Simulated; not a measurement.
# A series of single points on SiC

System: SiC (Cmc2₁, 8 atoms in the cell).
Method: DFT LDA, scalar-relativistic, plane waves, PAW, PAW set soft_1, no spin polarisation.

The 5 runs differ only in the geometry, by a shift of atoms along one path in a fixed cell. The shift s is measured from run 3: Si2 moves along the Cartesian direction (0.00, −1.00, 0.00), and Si1, Si3, Si4, C5, C6, C7 and C8 with it in fixed proportion. The structure derives from a Materials Project entry.

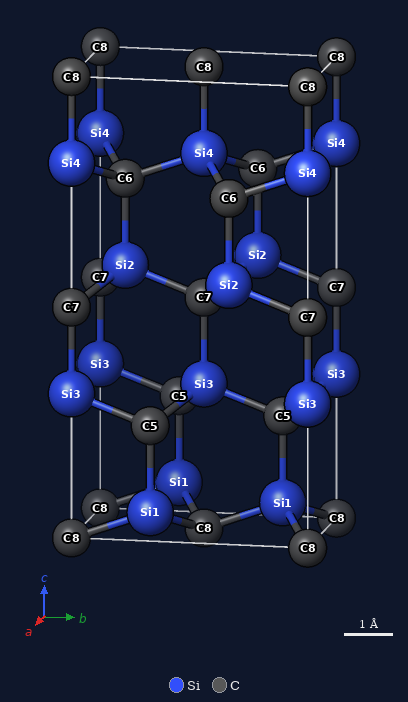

Figure 1. The structure of run 3 (ball-and-stick view of the cell 2 times as large as that of the calculation, set on its symmetry axes, seen slightly off an axis; atoms are numbered from 1 in the order of the input). An atom can appear more than once, as a periodic image.

## Input of run 3
```yaml
crystal:
  lattice:
    - [3.0584677755, 0.0, 0.0]
    - [-1.5292338877, 2.5560059126, 0.0]
    - [0.0, 0.0, 10.0120151167]
  atoms:
    - { symbol: Si, position: [0.6666666667, 0.3333333333, 0.9378428256] }
    - { symbol: Si, position: [0.3333333333, 0.6666666667, 0.4378428256] }
    - { symbol: Si, position: [0.0, 0.0, 0.6879007609] }
    - { symbol: Si, position: [0.0, 0.0, 0.1879007609] }
    - { symbol: C, position: [0.6666666667, 0.3333333333, 0.7498079005] }
    - { symbol: C, position: [0.3333333333, 0.6666666667, 0.2498079005] }
    - { symbol: C, position: [0.0, 0.0, 0.500447513] }
    - { symbol: C, position: [0.0, 0.0, 0.000447513] }
basis:
  ecutwfc: 520.0
kpoints:
  mp_grid: { grid: [12, 12, 4] }
hamiltonian:
  xc: lda
  pseudopotentials: { kind: paw, paw: { folder: soft_1 } }
scf:
  occupations: { method: gaussian, width: 0.05 }
output:
  forces: true
  stress: true
  eigenvalues: true
```

Command:
```bash
dft run input.yaml --threads 2 --pin off --max-ram 4096MiB --backend cpu --events-out ev --progress --plain --runs-dir out
```

Run 4 differs from it as follows:
```diff
-    - { symbol: Si, position: [0.6666666667, 0.3333333333, 0.9378428256] }
-    - { symbol: Si, position: [0.3333333333, 0.6666666667, 0.4378428256] }
-    - { symbol: Si, position: [0.0, 0.0, 0.6879007609] }
-    - { symbol: Si, position: [0.0, 0.0, 0.1879007609] }
-    - { symbol: C, position: [0.6666666667, 0.3333333333, 0.7498079005] }
-    - { symbol: C, position: [0.3333333333, 0.6666666667, 0.2498079005] }
-    - { symbol: C, position: [0.0, 0.0, 0.500447513] }
-    - { symbol: C, position: [0.0, 0.0, 0.000447513] }
+    - { symbol: Si, position: [0.6873371001, 0.3746742001, 0.9378428256] }
+    - { symbol: Si, position: [0.3126628999, 0.6253257999, 0.4378428256] }
+    - { symbol: Si, position: [-0.0090300749, -0.0180601498, 0.6879007609] }
+    - { symbol: Si, position: [0.0090300749, 0.0180601498, 0.1879007609] }
+    - { symbol: C, position: [0.6604006245, 0.3208012491, 0.7498079005] }
+    - { symbol: C, position: [0.3395993755, 0.6791987509, 0.2498079005] }
+    - { symbol: C, position: [-0.020453165, -0.0409063301, 0.500447513] }
+    - { symbol: C, position: [0.020453165, 0.0409063301, 0.000447513] }
```

## Results, with one run withheld

```csv
run,shift s of Si2 (Å),"free energy per atom, from the lowest run given (meV)",pressure (GPa),gap on the mesh (eV),force along the path (eV/Å)
1,−0.2113,32.05,8.51,1.85,2.507
2,−0.1057,7.45,8.92,1.87,1.216
3,0.0000,0.00,9.15,1.92,−0.092
4,0.1057,?,?,?,?
5,0.2113,37.64,9.02,1.80,−2.767
```

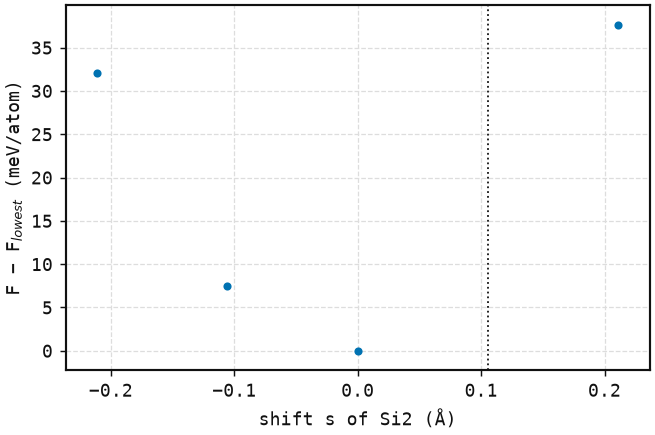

Figure 2. Free energy per atom of the runs given; the dotted line marks run 4.

Fit the runs given and predict run 4.

A quadratic polynomial in the coordinate, fitted to the 4 runs given, misses them by at most 0.07 meV per atom. With x = s + 0.0264, it reads F = 0.25247 − 28.013 x + 779.4 x² (meV per atom). At run 4 it gives 10.15 meV per atom, and the run itself gives 9.97. The slope of the fit gives a force −dF/ds of −1.423 eV/Å along the path (summed over the atoms that move), and the printed forces give −1.422 eV/Å. The fit has its minimum at s = −0.0084 Å. The gap on the mesh lies between 1.80 eV (run 5) and 1.92 eV (run 3); run 4 has 1.88 eV. These are gaps of this functional on this mesh, which can miss the band edges; they aren't the measured gap.

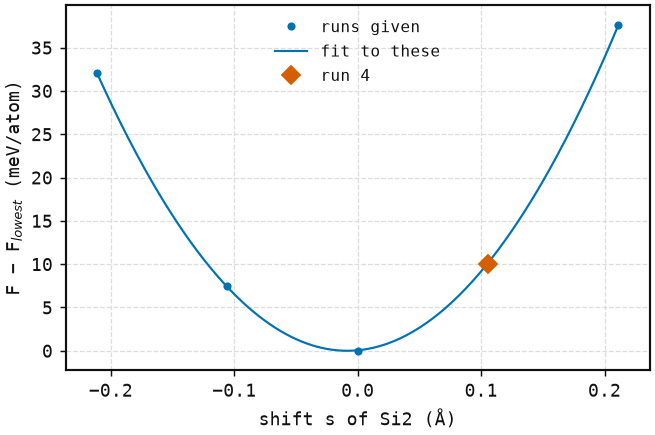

Figure 3. The fit and the withheld run.

## Output, shortened to warnings, some set-up lines, iterations and results (run 4)
```
Warning: [file] the record states the generating functional pbe (its physics header spells it `PBE`), which answers neither for hamiltonian.xc's functional nor for the lda family's — results may be inconsistent (PPs are generated against a specific XC)
Warning: [file] the record states the generating functional pbe (its physics header spells it `PBE`), which answers neither for hamiltonian.xc's functional nor for the lda family's — results may be inconsistent (PPs are generated against a specific XC)
Basis set: ecut = 520 eV, 2129 PW (Γ)
Symmetry: 4 space group operations
k-points: 129 of 576 (time reversal used)
Initial density: superposition of atomic densities (chi_scale 0.1, normalization cell, long waves kept (reshape's long-wave potential 0.00 eV rms))
[...]
SCF iter   1: F=—  HF=-3415.416738 eV  |F-HF|=—  |Δ(HF+E_count)|=         —  Δρ=1.49e-1  dr2=2.07e1  ethr=3.10e-3  ⟨swp⟩=6.6  Hψ=18014  notcnv=0  defer=11
SCF iter   2: F=—  HF=-3408.758669 eV  |F-HF|=—  |Δ(HF+E_count)|=    6.66e0  Δρ=3.49e-2  dr2=6.52e-1  ethr=3.10e-3  ⟨swp⟩=4.1  Hψ=8354  notcnv=0  defer=347
SCF iter   3: F=—  HF=-3408.584899 eV  |F-HF|=—  |Δ(HF+E_count)|=   1.74e-1  Δρ=1.23e-2  dr2=5.93e-2  ethr=2.04e-3  ⟨swp⟩=2.8  Hψ=5407  notcnv=0  defer=347
SCF iter   4: F=—  HF=-3408.572286 eV  |F-HF|=—  |Δ(HF+E_count)|=   1.26e-2  Δρ=7.16e-4  dr2=4.28e-4  ethr=1.85e-4  ⟨swp⟩=3.0  Hψ=5412  notcnv=0  defer=347
SCF iter   5: F=—  HF=-3408.572262 eV  |F-HF|=—  |Δ(HF+E_count)|=   2.39e-5  Δρ=2.43e-4  dr2=1.20e-4  ethr=1.34e-6  ⟨swp⟩=2.5  Hψ=5431  notcnv=0  defer=218
SCF iter   6: F=—  HF=-3408.572236 eV  |F-HF|=—  |Δ(HF+E_count)|=   2.59e-5  Δρ=6.62e-5  dr2=6.90e-6  ethr=3.76e-7  ⟨swp⟩=2.0  Hψ=4150  notcnv=0  defer=218
SCF iter   7: F=—  HF=-3408.572233 eV  |F-HF|=—  |Δ(HF+E_count)|=   2.97e-6  Δρ=1.94e-5  dr2=1.37e-7  ethr=2.16e-8  ⟨swp⟩=2.0  Hψ=4159  notcnv=0  defer=218
SCF iter   8: F=-3408.572233 eV  HF=-3408.572233 eV  |F-HF|=2.93e-10  |Δ(HF+E_count)|=   3.11e-8  Δρ=3.79e-6  dr2=5.08e-9  ethr=3.13e-10  ⟨swp⟩=13.5  Hψ=18029  notcnv=0
SCF 1 converged in 8 iterations: F = -3408.572233 eV  dr2 = 5.08e-9
SCF converged after 8 iterations
Free energy (F): -3408.572233 eV
Harris-Foulkes:  -3408.572233 eV  (|F-HF|=2.93e-10)
Internal energy: -3408.572233 eV  (E = F + TS)
E sigma→0 (E₀):  -3408.572233 eV
Fermi energy:    11.052530 eV
--- Per-component energies (eV) ---
  E_band       = 126.395419
  E_kinetic    = 545.142873
  E_local      = -375.945036  (includes V_loc(G=0)·N_el)
  E_nonlocal   = 191.549960
  E_hartree    = 124.727215
  E_xc         = -423.584684
  E_vxc        = -439.961831  (∫ρ·V_xc dr)
  E_paw        = -2311.397067  (= ΣΔE_a)
  E_vpaw       = -43.844275  (= ΣTr[D̂ρ^β])
  E_aug_tail   = 0.000040  (compensation charges beyond the density's cutoff)
  E_ewald      = -1159.654187
  E_core_change = 0.588653  (= ΣΔE_core)
  E_smearing   = -0.000000  (= −TS)
  E_closure    = 0.000000  (closes the sum)
  Σ components = -3408.572233   (vs F -3408.572233, Δ=0.00e0)
--- Forces (eV/Å), atoms counted from 1 ---
  atom   1  Si    -0.00000000    -0.80437432    -0.24314035
  atom   2  Si     0.00000000     0.80437432    -0.24314035
  atom   3  Si     0.00000000     0.62280470    -0.27138523
  atom   4  Si    -0.00000000    -0.62280470    -0.27138523
  atom   5  C     -0.00000000    -0.50197350     0.31276389
  atom   6  C      0.00000000     0.50197350     0.31276389
  atom   7  C     -0.00000000    -0.21552742     0.20174231
  atom   8  C      0.00000000     0.21552742     0.20174231
  max |Σ_I F_I| component: 3.88e-5 eV/Å
--- Stress (GPa, compression-positive) ---
        3.277057       0.000000      -0.000000
        0.000000      22.725985       0.000000
       -0.000000       0.000000       1.518915
  P = ⅓ Tr σ = 9.1740 GPa (91.740 kbar)
```

The program warns: the PAW datasets were made with another functional.

Cost: 5 timed runs behind this (LDA single point; inputs of 8 atoms) took 27 to 28 s of wall time each (median 28 s), on 2 threads of Arm Neoverse N1. The hosts were shared with other jobs. The program was a development build.
